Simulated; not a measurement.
**Run report: CH₄ISi, molecular dynamics (part 1 of 2)**

CH₄ISi, multiplicity 2, computed with ROKS BLYP-d3bjatm/def2-SVP.

The geometry comes from this level: PBE0-D4/def2-TZVP. Figures and captions count atoms from 1; the log counts them from 0 in places.

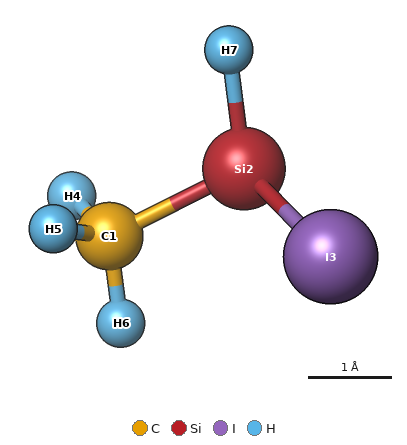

*The input geometry (ball-and-stick view, seen at a tilt; atoms are numbered from 1 in the order of the input).*

Bond lengths as drawn: C–H 1.09 Å, C–Si 1.87 Å, H–Si 1.49 Å and I–Si 2.45 Å.

**Key numbers**

```json
{"quantity": "outcome", "value": "finished"}
{"quantity": "mean temperature over the second half", "value": "795 K"}
{"quantity": "trajectory", "value": "20 steps, 10 fs"}
{"quantity": "ensemble", "value": "nvt_nose_hoover"}
{"quantity": "temperature in the input", "value": "1500 K"}
{"quantity": "time step", "value": "0.5 fs"}
{"quantity": "potential energy (last step)", "value": "−17074.7680 eV"}
{"quantity": "mean-field energy (last step)", "value": "−17074.3917 eV"}
{"quantity": "dispersion energy (last step)", "value": "−0.3763 eV"}
{"quantity": "⟨S²⟩ (last step)", "value": "0.750"}
{"quantity": "SCF solution under orbital rotations (last step)", "value": "stable"}
{"quantity": "largest force (length of the vector) (last step)", "value": "3.300 eV/Å"}
{"quantity": "dipole moment (last step)", "value": "1.08 D"}
{"quantity": "hardware", "value": "4 threads of Arm Neoverse V1, 23 GiB of memory available, shared host"}
{"quantity": "wall time", "value": "22 s (CPU time 76 s)"}
{"quantity": "peak memory", "value": "0.15 GiB"}
```

**Notes**

So short a trajectory is not equilibrated. The temperature stays far from the 1500 K of the thermostat over the second half: the run isn't equilibrated.

**Input file**
```yaml
crystal:
  periodic: [false, false, false]
  atoms:
    - {symbol: C, position_ang: [-0.678176, 0.449178, -0.331051]}
    - {symbol: Si, position_ang: [1.037337, -0.273943, -0.145735]}
    - {symbol: I, position_ang: [0.913737, -2.560710, 0.711598]}
    - {symbol: H, position_ang: [-0.606075, 1.469783, -0.716090]}
    - {symbol: H, position_ang: [-1.183166, 0.476137, 0.638377]}
    - {symbol: H, position_ang: [-1.279128, -0.144636, -1.021074]}
    - {symbol: H, position_ang: [1.856670, 0.516191, 0.818277]}
basis:
  gaussian: {orbitals: def2-SVP}
magnetization: {spin_polarized: false, initial_magnetization: 1}
hamiltonian: {xc: {name: BLYP}, dispersion: d3bjatm}
md: {timestep: 0.5 fs, n_steps: 20, ensemble: nvt_nose_hoover, temperature: 1500, initial_velocities: maxwell_boltzmann, seed: 614}
```

Run as:
```bash
dft run in.yaml --threads 4 --pin off --events-out ev --progress --plain --max-ram 10444MiB
```

**Output**
```
Functional definition: BLYP
  name "BLYP"
  cite "Becke, Phys. Rev. A 38, 3098 (1988) doi:10.1103/PhysRevA.38.3098"
  cite "Lee, Yang & Parr, Phys. Rev. B 37, 785 (1988) doi:10.1103/PhysRevB.37.785"
  parameter beta = 0.0042
  parameter a = 0.04918
  parameter b = 0.132
  parameter c = 0.2533
  parameter d = 0.349
  exchange = b88_x(beta = beta)
  correlation = lyp_c(a = a, b = b, c = c, d = d)
902 factors; their error is unknown
mean field evaluation 1: about -17067.1004 eV, gradient 5.4e1 eV
mean field evaluation 2: about -17049.2300 eV, gradient 8.3e1 eV
mean field evaluation 4: about -17074.7439 eV, gradient 5.6e0 eV
mean field evaluation 8: about -17074.8540 eV, gradient 1.1e-1 eV
mean field evaluation 16: about -17074.8123 eV, gradient 1.8e-4 eV
mean field -17074.81232335 eV, -627.4877791598 hartree, gradient 2.4e-5 eV, S^2 0.750000; 0 other end points of the search recorded, 0 dependent functions left out
the calculation of the forces begins
reference -17074.81262603 eV, -627.4877902827 hartree; 25, 24 occupied and 53, 54 virtual orbitals, 902 factors
md step     0: t =     0.00 fs  T =  1500.0 K  F+E_penalty+E_count = -17075.19366676 eV  E_kin = 0.969450 eV  conserved = -17074.22421677 eV  (34 SCF iters)
these checks for a lower state are left out or cut short: starts, cluster_reference, orbital_swaps, neighbouring_geometries, increment
902 factors; their error is unknown
mean field -17074.78518831 eV, -627.4867819653 hartree, gradient 2.4e-5 eV, S^2 0.750000; 0 other end points of the search recorded, 0 dependent functions left out
[... from here on the field's lines of each further geometry are left out, up to the last ...]
md step     1: t =     0.50 fs  T =  1459.3 K  F+E_penalty+E_count = -17075.16629268 eV  E_kin = 0.943164 eV  conserved = -17074.22312891 eV  (29 SCF iters, 3 dispersion substeps)
md step     2: t =     1.00 fs  T =  1344.8 K  F+E_penalty+E_count = -17075.09038884 eV  E_kin = 0.869142 eV  conserved = -17074.22124833 eV  (29 SCF iters, 3 dispersion substeps)
md step     3: t =     1.50 fs  T =  1197.9 K  F+E_penalty+E_count = -17074.99357070 eV  E_kin = 0.774212 eV  conserved = -17074.21936592 eV  (29 SCF iters, 3 dispersion substeps)
md step     4: t =     2.00 fs  T =  1061.3 K  F+E_penalty+E_count = -17074.90404704 eV  E_kin = 0.685890 eV  conserved = -17074.21817730 eV  (30 SCF iters, 3 dispersion substeps)
md step     5: t =     2.50 fs  T =   962.4 K  F+E_penalty+E_count = -17074.83995079 eV  E_kin = 0.622022 eV  conserved = -17074.21796965 eV  (30 SCF iters, 3 dispersion substeps)
md step     6: t =     3.00 fs  T =   907.3 K  F+E_penalty+E_count = -17074.80481760 eV  E_kin = 0.586402 eV  conserved = -17074.21848598 eV  (30 SCF iters, 3 dispersion substeps)
md step     7: t =     3.50 fs  T =   885.0 K  F+E_penalty+E_count = -17074.79106837 eV  E_kin = 0.571994 eV  conserved = -17074.21918449 eV  (30 SCF iters, 3 dispersion substeps)
md step     8: t =     4.00 fs  T =   879.4 K  F+E_penalty+E_count = -17074.78784623 eV  E_kin = 0.568353 eV  conserved = -17074.21965434 eV  (30 SCF iters, 3 dispersion substeps)
md step     9: t =     4.50 fs  T =   878.4 K  F+E_penalty+E_count = -17074.78726910 eV  E_kin = 0.567684 eV  conserved = -17074.21980865 eV  (30 SCF iters, 3 dispersion substeps)
md step    10: t =     5.00 fs  T =   876.7 K  F+E_penalty+E_count = -17074.78608361 eV  E_kin = 0.566582 eV  conserved = -17074.21979995 eV  (30 SCF iters, 3 dispersion substeps)
md step    11: t =     5.50 fs  T =   873.1 K  F+E_penalty+E_count = -17074.78370727 eV  E_kin = 0.564253 eV  conserved = -17074.21983785 eV  (30 SCF iters, 3 dispersion substeps)
md step    12: t =     6.00 fs  T =   866.0 K  F+E_penalty+E_count = -17074.77927427 eV  E_kin = 0.559706 eV  conserved = -17074.22004934 eV  (30 SCF iters, 3 dispersion substeps)
md step    13: t =     6.50 fs  T =   851.1 K  F+E_penalty+E_count = -17074.76985722 eV  E_kin = 0.550050 eV  conserved = -17074.22039510 eV  (28 SCF iters, 3 dispersion substeps)
md step    14: t =     7.00 fs  T =   821.9 K  F+E_penalty+E_count = -17074.75115404 eV  E_kin = 0.531219 eV  conserved = -17074.22064040 eV  (30 SCF iters, 3 dispersion substeps)
md step    15: t =     7.50 fs  T =   775.9 K  F+E_penalty+E_count = -17074.72102492 eV  E_kin = 0.501433 eV  conserved = -17074.22041958 eV  (30 SCF iters, 3 dispersion substeps)
md step    16: t =     8.00 fs  T =   721.2 K  F+E_penalty+E_count = -17074.68464087 eV  E_kin = 0.466092 eV  conserved = -17074.21950407 eV  (30 SCF iters, 3 dispersion substeps)
md step    17: t =     8.50 fs  T =   680.8 K  F+E_penalty+E_count = -17074.65715631 eV  E_kin = 0.440033 eV  conserved = -17074.21820871 eV  (28 SCF iters, 3 dispersion substeps)
md step    18: t =     9.00 fs  T =   684.0 K  F+E_penalty+E_count = -17074.65835104 eV  E_kin = 0.442097 eV  conserved = -17074.21747873 eV  (28 SCF iters, 3 dispersion substeps)
md step    19: t =     9.50 fs  T =   745.8 K  F+E_penalty+E_count = -17074.69877958 eV  E_kin = 0.481981 eV  conserved = -17074.21818207 eV  (28 SCF iters, 3 dispersion substeps)
the calculation of the forces begins
reference -17074.39168176 eV, -627.4723208665 hartree; 25, 24 occupied and 53, 54 virtual orbitals, 902 factors
902 factors; their error is unknown
mean field evaluation 192: about -17037.9677 eV, gradient 3.2e1 eV
mean field -17074.39137808 eV, -627.4723097061 hartree, gradient 2.3e-5 eV, S^2 0.750000; 1 other end points of the search recorded, 0 dependent functions left out
the calculation of the forces begins
reference -17074.39168176 eV, -627.4723208665 hartree; 25, 24 occupied and 53, 54 virtual orbitals, 902 factors
md step    20: t =    10.00 fs  T =   849.6 K  F+E_penalty+E_count = -17074.76769242 eV  E_kin = 0.549107 eV  conserved = -17074.22015945 eV  (37 SCF iters, 3 dispersion substeps)
```

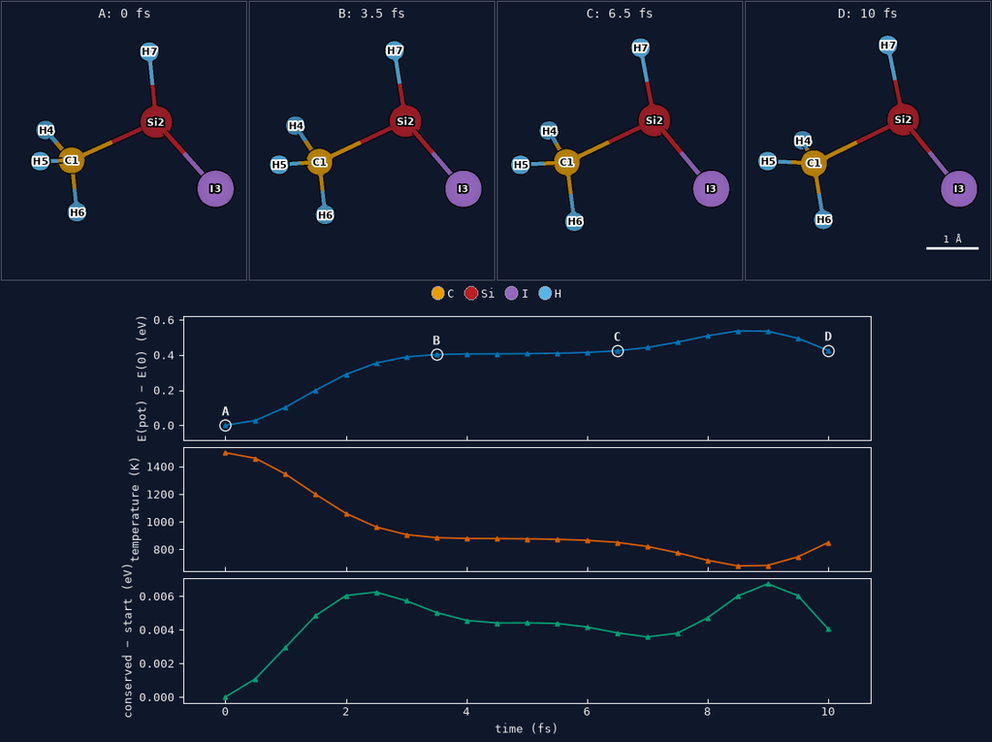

*Frames of the molecular dynamics (ball-and-stick, seen at a tilt) above the curves, on which the letters mark them.*

The trajectory kept here has 21 frames over 10 fs. The temperature starts at 1500 K, ranges from 681 to 1500 K and averages 795 K over the second half. The potential energy ends 0.426 eV above its first value. The conserved quantity stays within 0.0067 eV. After an unweighted best fit of the last frame on the first, the root-mean-square displacement is 0.20 Å, and H5 has moved furthest (0.33 Å).

```
Total energy: -17074.76799611 eV, -627.4861501636 hartree
Atom 0 at    -0.749215     0.404254    -0.287190 Å, force    -0.215214    -3.165615     0.717804 eV/Å
Atom 1 at     1.107440    -0.288883    -0.129646 Å, force    -1.216935     1.549777     0.395041 eV/Å
Atom 2 at     0.907013    -2.553076     0.705357 Å, force     0.193349    -0.854364     0.430982 eV/Å
Atom 3 at    -0.564574     1.199032    -0.915537 Å, force     0.120585     2.517884    -2.130077 eV/Å
Atom 4 at    -1.413550     0.769035     0.521683 Å, force     0.572284    -0.154636     0.549985 eV/Å
Atom 5 at    -1.368000    -0.382767    -0.835875 Å, force     0.603254     0.686983     0.242939 eV/Å
Atom 6 at     1.874177     0.722669     0.764019 Å, force    -0.057323    -0.580029    -0.206675 eV/Å
Dipole moment:    -0.091504     0.186357    -0.084868 e Å
```

**Trajectory as extended XYZ (Å, eV, eV/Å), 21 frames, from step=0 to step=20**
```
7
Properties=species:S:1:pos:R:3:forces:R:3 step=0 time_fs=0.0 energy=-17075.19367 temperature=1500.0
C    -0.6782    0.4492   -0.3311    0.0469  -0.0106   0.0147
Si    1.0373   -0.2739   -0.1457    0.4131   0.1908  -0.3942
I     0.9137   -2.5607    0.7116   -0.0341  -0.5956   0.2266
H    -0.6061    1.4698   -0.7161    0.0215   0.5113  -0.1909
H    -1.1832    0.4761    0.6384   -0.2759   0.0235   0.4844
H    -1.2791   -0.1446   -1.0211   -0.3146  -0.2913  -0.3435
H     1.8567    0.5162    0.8183    0.1432   0.1719   0.2029
7
Properties=species:S:1:pos:R:3:forces:R:3 step=1 time_fs=0.5 energy=-17075.16629 temperature=1459.3
C    -0.6826    0.4436   -0.3289    0.6869   1.2789  -0.0014
Si    1.0413   -0.2752   -0.1448    0.2091   0.2153  -0.4048
I     0.9134   -2.5602    0.7112   -0.0177  -0.6177   0.2398
H    -0.5912    1.4922   -0.7328   -0.1241  -0.4944   0.1234
H    -1.2073    0.4904    0.6226   -0.2575   0.0724   0.7392
H    -1.2778   -0.1533   -0.9873   -0.7030  -0.6541  -0.9520
H     1.8518    0.5252    0.8108    0.2063   0.1996   0.2558
7
Properties=species:S:1:pos:R:3:forces:R:3 step=2 time_fs=1.0 energy=-17075.09039 temperature=1344.8
C    -0.6870    0.4382   -0.3267    1.2662   2.3343   0.0760
Si    1.0452   -0.2764   -0.1439    0.0157   0.2494  -0.4061
I     0.9130   -2.5597    0.7109   -0.0019  -0.6397   0.2528
H    -0.5767    1.5134   -0.7493   -0.2739  -1.2845   0.3692
H    -1.2320    0.5048    0.6086   -0.2048   0.1246   0.9110
H    -1.2781   -0.1635   -0.9557   -1.0611  -1.0041  -1.5005
H     1.8475    0.5346    0.8040    0.2598   0.2199   0.2976
```
